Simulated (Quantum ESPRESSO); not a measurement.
# Collinear magnetic orders of Mn3ZnC with Quantum ESPRESSO, part 2 of 2

Wanted: the moments of Mn3ZnC and the energy of each order that was tried.

Quantum ESPRESSO 7.5; LDA; plane waves with GBRV 1.5 LDA potentials, no spin-orbit coupling.

So far, absolute magnetization (μB): step 2 (start 1: ferro +++) 6.87.

## 3. Run 2 (ferri ++−)

Contents of pw.in:

```
&CONTROL
  calculation = 'scf'
  prefix = 'pwscf'
  outdir = './tmp'
  pseudo_dir = './pseudo'
  disk_io = 'nowf'
/
&SYSTEM
  ibrav = 0
  celldm(1) = 8
  nat = 5
  ntyp = 4
  ecutwfc = 40
  ecutrho = 280
  nbnd = 47
  occupations = 'smearing'
  smearing = 'fd'
  degauss = 0.00734986
  nspin = 2
  starting_magnetization(1) = 0.2333
  starting_magnetization(2) = -0.2333
  starting_magnetization(3) = 0
  starting_magnetization(4) = 0
/
&ELECTRONS
  conv_thr = 1d-08
  electron_maxstep = 150
  mixing_beta = 0.3
/
ATOMIC_SPECIES
Mn1    54.9380 mn_lda_v1.5.uspp.F.UPF
Mn2    54.9380 mn_lda_v1.5.uspp.F.UPF
Zn     65.3800 zn_lda_v1.uspp.F.UPF
C      12.0110 c_lda_v1.2.uspp.F.UPF
CELL_PARAMETERS alat
   0.9154629394817    0.0000000000000    0.0000000000000
   0.0000000000000    0.9154629394817    0.0000000000000
   0.0000000000000    0.0000000000000    0.9154629394817
ATOMIC_POSITIONS crystal
Mn1     0.0000000000    0.5000000000    0.5000000000
Mn1     0.5000000000    0.5000000000    0.0000000000
Mn2     0.5000000000    0.0000000000    0.5000000000
Zn      0.0000000000    0.0000000000    0.0000000000
C       0.5000000000    0.5000000000    0.5000000000
K_POINTS automatic
8 8 8 0 0 0
```

The run is started by

```sh
$ OMP_NUM_THREADS=1 mpirun -n 4 pw.x -nk 4 -in pw.in > pw.out
```

What it wrote:

```text
[banner, memory and clock lines left out]
Program PWSCF v.7.5 starts

     Message from routine setup:
     using ibrav=0 with symmetry is DISCOURAGED, use correct ibrav instead

     bravais-lattice index     =            0
     lattice parameter (alat)  =       8.0000  a.u.
     unit-cell volume          =     392.8188 (a.u.)^3
     number of atoms/cell      =            5
     number of atomic types    =            4
     number of electrons       =        69.00
     number of Kohn-Sham states=           47
     kinetic-energy cutoff     =      40.0000  Ry
     charge density cutoff     =     280.0000  Ry
     scf convergence threshold =      1.0E-08
     mixing beta               =       0.3000
     number of iterations used =            8  plain     mixing
     Exchange-correlation= SLA  PZ   NOGX NOGC
                           (   1   1   0   0   0   0   0)

     celldm(1)=   8.000000  celldm(2)=   0.000000  celldm(3)=   0.000000
     celldm(4)=   0.000000  celldm(5)=   0.000000  celldm(6)=   0.000000

     crystal axes: (cart. coord. in units of alat)
               a(1) = (   0.915463   0.000000   0.000000 )
               a(2) = (   0.000000   0.915463   0.000000 )
               a(3) = (   0.000000   0.000000   0.915463 )

     reciprocal axes: (cart. coord. in units 2 pi/alat)
               b(1) = (  1.092344  0.000000  0.000000 )
               b(2) = (  0.000000  1.092344  0.000000 )
               b(3) = (  0.000000  0.000000  1.092344 )

     PseudoPot. # 1 for Mn read from file:
     mn_lda_v1.5.uspp.F.UPF
     Pseudo is Ultrasoft + core correction, Zval = 15.0

     PseudoPot. # 2 for Mn read from file:
     mn_lda_v1.5.uspp.F.UPF
     Pseudo is Ultrasoft + core correction, Zval = 15.0

     PseudoPot. # 3 for Zn read from file:
     zn_lda_v1.uspp.F.UPF
     Pseudo is Ultrasoft, Zval = 20.0

     PseudoPot. # 4 for C  read from file:
     c_lda_v1.2.uspp.F.UPF
     Pseudo is Ultrasoft + core correction, Zval =  4.0

     atomic species   valence    mass     pseudopotential
     Mn1              15.00    54.93800     Mn( 1.00)
     Mn2              15.00    54.93800     Mn( 1.00)
     Zn               20.00    65.38000     Zn( 1.00)
     C                 4.00    12.01100     C ( 1.00)

     Starting magnetic structure
     atomic species   magnetization
     Mn1             0.233
     Mn2            -0.233
     Zn              0.000
     C               0.000

     16 Sym. Ops., with inversion, found

   Cartesian axes

     site n.     atom                  positions (alat units)
         1        Mn1    tau(   1) = (   0.0000000   0.4577315   0.4577315  )
         2        Mn1    tau(   2) = (   0.4577315   0.4577315   0.0000000  )
         3        Mn2    tau(   3) = (   0.4577315   0.0000000   0.4577315  )
         4        Zn     tau(   4) = (   0.0000000   0.0000000   0.0000000  )
         5        C      tau(   5) = (   0.4577315   0.4577315   0.4577315  )

     number of k points=    75  Fermi-Dirac smearing, width (Ry)=  0.0073
                       cart. coord. in units 2pi/alat
        k(    1) = (   0.0000000   0.0000000   0.0000000), wk =   0.0019531
        k(    2) = (   0.0000000   0.0000000   0.1365429), wk =   0.0078125
        k(    3) = (   0.0000000   0.0000000   0.2730859), wk =   0.0078125
        k(    4) = (   0.0000000   0.0000000   0.4096288), wk =   0.0078125
        k(    5) = (   0.0000000   0.0000000  -0.5461718), wk =   0.0039062
        [... 70 further k-points ...]

     Dense  grid:    31103 G-vectors     FFT dimensions: (  40,  40,  40)

     Smooth grid:    13397 G-vectors     FFT dimensions: (  30,  30,  30)

     Check: negative core charge=   -0.000058
     Generating pointlists ...
     new r_m :   0.1888 (alat units)  1.5105 (a.u.) for type    1
     new r_m :   0.1888 (alat units)  1.5105 (a.u.) for type    2
     new r_m :   0.2670 (alat units)  2.1362 (a.u.) for type    3
     new r_m :   0.1888 (alat units)  1.5105 (a.u.) for type    4

     Initial potential from superposition of free atoms

     starting charge      67.4997, renormalised to      69.0000
     Starting wfcs are   56 randomized atomic wfcs

     Self-consistent Calculation

     iteration #  1     ecut=    40.00 Ry     beta= 0.30
     Davidson diagonalization with overlap
     ethr =  1.00E-02,  avg # of iterations =  2.0

     total energy              =   -1097.06772858 Ry
     estimated scf accuracy    <      22.84421653 Ry

     total magnetization       =     2.39 Bohr mag/cell
     absolute magnetization    =     7.45 Bohr mag/cell

     iteration #  2     ecut=    40.00 Ry     beta= 0.30
     Davidson diagonalization with overlap
     ethr =  1.00E-02,  avg # of iterations =  2.7

     total energy              =   -1105.85627688 Ry
     estimated scf accuracy    <      11.56480326 Ry

     total magnetization       =     1.97 Bohr mag/cell
     absolute magnetization    =     6.66 Bohr mag/cell

     [... further iterations left out ...]

     iteration # 20     ecut=    40.00 Ry     beta= 0.30
     Davidson diagonalization with overlap
     ethr =  2.09E-10,  avg # of iterations =  2.0

     total energy              =   -1106.32016232 Ry
     estimated scf accuracy    <       0.00000005 Ry

     total magnetization       =     0.96 Bohr mag/cell
     absolute magnetization    =     5.57 Bohr mag/cell

     iteration # 21     ecut=    40.00 Ry     beta= 0.30
     Davidson diagonalization with overlap
     ethr =  7.52E-11,  avg # of iterations =  2.7

     Magnetic moment per site  (integrated on atomic sphere of radius R)
     atom   1 (R=0.189)  charge= 11.9627  magn=  1.3646
     atom   2 (R=0.189)  charge= 11.9627  magn=  1.3646
     atom   3 (R=0.189)  charge= 11.9614  magn= -1.8503
     atom   4 (R=0.267)  charge= 18.9189  magn= -0.0143
     atom   5 (R=0.189)  charge=  3.0534  magn= -0.0232

     End of self-consistent calculation

     Number of k-points >= 100: set verbosity='high' to print the bands.

     the Fermi energy is    15.2464 ev

!    total energy              =   -1106.32016241 Ry
     estimated scf accuracy    <          3.3E-09 Ry
     smearing contrib. (-TS)   =      -0.01423177 Ry
     internal energy E=F+TS    =   -1106.30593064 Ry

     The total energy is F=E-TS. E is the sum of the following terms:
     one-electron contribution =    -640.29648563 Ry
     hartree contribution      =     353.15379631 Ry
     xc contribution           =    -123.71185549 Ry
     ewald contribution        =    -695.45138583 Ry

     total magnetization       =     0.96 Bohr mag/cell
     absolute magnetization    =     5.57 Bohr mag/cell

     convergence has been achieved in  21 iterations
```

It took 51 s on 4 MPI ranks of Intel Xeon 6975P-C (Granite Rapids), shared host; peak memory 0.58 GiB.

Spin moment in the atom's sphere by atom:

| atom | spin moment in the atom's sphere (μB) |
| --- | --- |
| Mn1 | 1.36 |
| Mn2 | 1.36 |
| Mn3 | -1.85 |
| Zn4 | -0.01 |
| C5 | -0.02 |

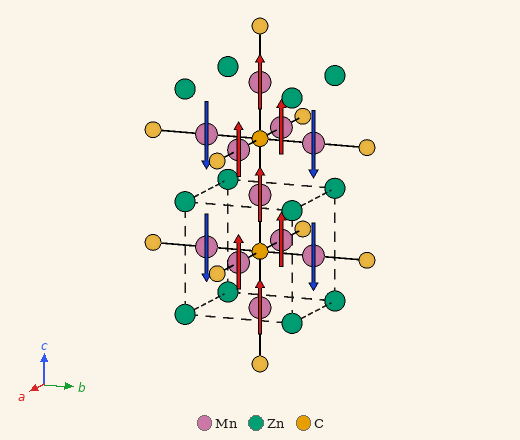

Spin moment in the atom's sphere as arrows, the longest 1.85 μB. Up and down stand for the sign. Arrows give size and sign along the axis of quantisation, drawn up and down the page. The two directions have two colours. 1×1×2 cells are drawn. Some periodic images of atoms are drawn too.

Read from the output:

| Property | Result |
| --- | --- |
| smearing term TS | 0.1936 eV |
| magnetization | 0.961 μB |
| absolute magnetization | 5.571 μB |
| final state | ferrimagnetic |

## 4. Run 3 (no spin polarisation)

Contents of pw.in:

```
&CONTROL
  calculation = 'scf'
  prefix = 'pwscf'
  outdir = './tmp'
  pseudo_dir = './pseudo'
  disk_io = 'nowf'
/
&SYSTEM
  ibrav = 0
  celldm(1) = 8
  nat = 5
  ntyp = 3
  ecutwfc = 40
  ecutrho = 280
  nbnd = 45
  occupations = 'smearing'
  smearing = 'fd'
  degauss = 0.00734986
/
&ELECTRONS
  conv_thr = 1d-08
  electron_maxstep = 150
  mixing_beta = 0.3
/
ATOMIC_SPECIES
Mn     54.9380 mn_lda_v1.5.uspp.F.UPF
Zn     65.3800 zn_lda_v1.uspp.F.UPF
C      12.0110 c_lda_v1.2.uspp.F.UPF
CELL_PARAMETERS alat
   0.9154629394817    0.0000000000000    0.0000000000000
   0.0000000000000    0.9154629394817    0.0000000000000
   0.0000000000000    0.0000000000000    0.9154629394817
ATOMIC_POSITIONS crystal
Mn      0.0000000000    0.5000000000    0.5000000000
Mn      0.5000000000    0.5000000000    0.0000000000
Mn      0.5000000000    0.0000000000    0.5000000000
Zn      0.0000000000    0.0000000000    0.0000000000
C       0.5000000000    0.5000000000    0.5000000000
K_POINTS automatic
8 8 8 0 0 0
```

What it wrote:

```text
     [... lines left out ...]
Program PWSCF v.7.5 starts
     [... lines left out ...]
     number of atoms/cell      =            5
     [... lines left out ...]
     number of electrons       =        69.00
     number of Kohn-Sham states=           45
     kinetic-energy cutoff     =      40.0000  Ry
     charge density cutoff     =     280.0000  Ry
     scf convergence threshold =      1.0E-08
     [... lines left out ...]
     48 Sym. Ops., with inversion, found
     [... lines left out ...]
     number of k points=    35  Fermi-Dirac smearing, width (Ry)=  0.0073
     [... lines left out ...]
     iteration # 13     ecut=    40.00 Ry     beta= 0.30
     [... lines left out ...]
     the Fermi energy is    15.0534 ev
!    total energy              =   -1106.29577171 Ry
     estimated scf accuracy    <          6.7E-09 Ry
     smearing contrib. (-TS)   =      -0.02250859 Ry
     [... lines left out ...]
     convergence has been achieved in  13 iterations
```

Wall time 10 s (4 MPI ranks); peak memory 0.41 GiB.

Numbers from this step:

| Quantity | Value |
| --- | --- |
| smearing term TS | 0.3062 eV |
| final state | non-magnetic (no spin polarisation) |

## 5. The states side by side

An order is kept where moments of 0.15 μB or more survive with the typed signs; meshes match where a doubled cell samples the same k points as the first cell.

Ferrimagnetic means that a moment over 0.15 μB on a transition or rare-earth metal, induced ones included, opposes the net moment. Orders:

| start | final state | typed order kept | energy over the lowest (meV a seeded atom) | largest site moment (μB) | net moment (μB a cell of the first run) | mesh matched | CPU time (s) |
| --- | --- | --- | --- | --- | --- | --- | --- |
| ferro +++ | ferromagnetic | yes | 0 | 1.878 | 6.325 | yes | 89.95 |
| ferri ++- | ferrimagnetic | yes | 57.48 | 1.85 | 0.9606 | yes | 201.9 |
| no spin polarisation | non-magnetic | - | 168.1 | 0 | 0 | yes | 38.75 |

## 6. Outcome

| Item | Value |
| --- | --- |
| lowest state found | ferromagnetic (from ferro +++) |
| largest site moment | 1.88 μB |
| next state with moments | ferrimagnetic, 57.5 meV a seeded atom higher |
| state without moments | 168 meV a seeded atom higher |

In words: Only these 3 starts were compared; other wavevectors, canted and longer-period orders were not. Energies are free energies at an electronic temperature of 1160 K, which lowers moments and differences where the moments are itinerant.

[Logs and program files are shortened in this print: banners, set-up blocks, solver, clock and traceback lines can be left out without a mark of their own.]

[Logs are printed without paths, hosts, clocks, repeated set-up lines and the standing remarks that a program may print on its own settings, such as how far it seeks lower states.]

[Hosts, paths, dates, database ids (printed as entryN), source tags and the programs' standing remarks are cut or masked in the printed files.]

[Where a cell is said to come from a database of computed structures, the database is the Materials Project.]
